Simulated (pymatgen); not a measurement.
# CoPO₄ seen with X-rays and with neutrons

CoPO₄, orthorhombic, space group Pnma (No. 62), with a = 9.958 Å, b = 5.822 Å and c = 4.767 Å (computed by DFT). The two patterns below are simulations from the same structure, for Cu Kα radiation (1.5418 Å) and neutrons of 1.5402 Å (without magnetic scattering). The axis d doesn’t depend on the wavelength, so lines of the same planes stand at the same place.

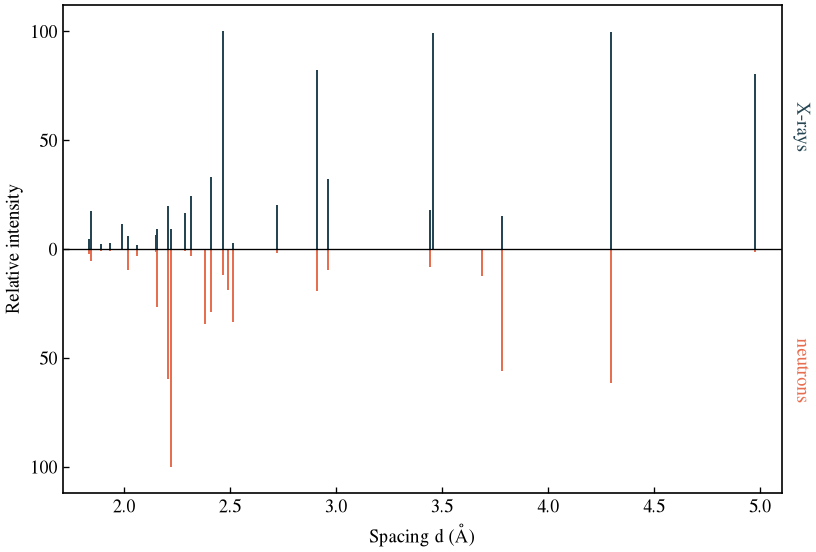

In the range that both cover, (311) (d = 2.467 Å) is the strongest line with X-rays and (221) (d = 2.223 Å) with neutrons. (221) goes from 9 % with X-rays to 100 % with neutrons. (311) goes from 100 % with X-rays to 12 % with neutrons. X-rays scatter from electrons, so Co with 27 of them outweighs O with 8, and the atoms' scattering falls off towards small d. Neutrons scatter from nuclei, without such a fall-off, and with scattering lengths that have nothing to do with the number of electrons: 2.5 fm for Co, 5.1 fm for P and 5.8 fm for O. The X-ray pattern was computed with the atoms at rest, the neutron pattern with B factors of 0.9 to 1.4 Å². Both patterns are scaled to their strongest line in the range shown, and some weak lines are left out. The run says nothing on whether this crystal structure is the stable one.

What the underlying runs cost (pymatgen, CoPO4), all on 1 thread of Arm Neoverse V1, shared host:

| run | wall time |
| --- | --- |
| X-ray powder pattern | 1.5 s |
| neutron powder pattern | 1.5 s |
